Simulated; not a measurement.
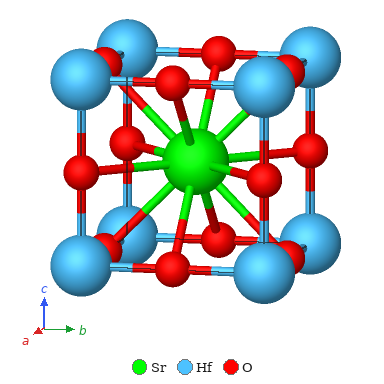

Shown here is a ball-and-stick view of the crystal, taken slightly off an axis. The edges of the conventional unit cell are marked.

Pairs joined by sticks: Hf–O up to 2.59 Å, O–Sr up to 3.39 Å (cut-off distances).

Read off the composition.

Answer. SrHfO3. The cell holds 1 Sr, 1 Hf, 3 O, counting shared atoms by their share.

What are the crystal system and the lattice centring?

Answer. Primitive cubic.

Give the prototype.

Answer. Cubic perovskite.

In how many dimensions do the bonds extend?

Answer. The bonds build a three-dimensional framework.

Starting structure: a structure as deposited in the Crystallography Open Database. Earlier steps of the study may have refined or changed the cell and positions. It was the input of a calculation with the program.

Timing: the run behind this (5 atoms in its input) took 15 s on one thread of Arm Neoverse V2, with a peak memory of 0.44 GiB. The host was shared with other jobs. The program was a development build.
